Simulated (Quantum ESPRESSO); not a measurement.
# Atoms in AlNb₃

AlNb₃, cubic, space group Pm3̄n (No. 223); a = 5.087 Å. Cell and atoms were relaxed with PBEsol with D3(BJ) dispersion in Quantum ESPRESSO.

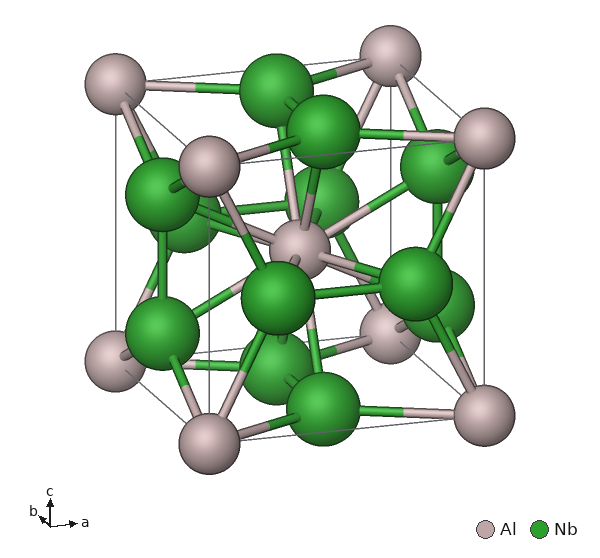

An atom on a face belongs half to this cell, one on an edge a quarter and one at a corner an eighth, since the neighbouring cells share it. That gives:

| element | place | drawn | share of each | atoms |
| --- | --- | --- | --- | --- |
| Al | at a corner | 8 | 1/8 | 1 |
| Al | inside | 1 | 1 | 1 |
| Nb | on a face | 12 | 1/2 | 6 |

So the cell holds 2 Al and 6 Nb, which is two formula units of AlNb₃.

Its volume is 131.67 Å³ and the atoms in it weigh 611.40 u, so the density is 611.40 × 1.6605 / 131.67 = 7.71 g/cm³.

Run time: 85 s on 8 MPI ranks of Intel Xeon Platinum 8488C (Sapphire Rapids), shared host (Quantum ESPRESSO's pw.x, cell relaxation, PBEsol+D3(BJ), Nb3Al, 8 atoms, k-mesh 6×6×6, cutoff 612.3 eV).

[This study's Quantum ESPRESSO runs used version 7.5.]
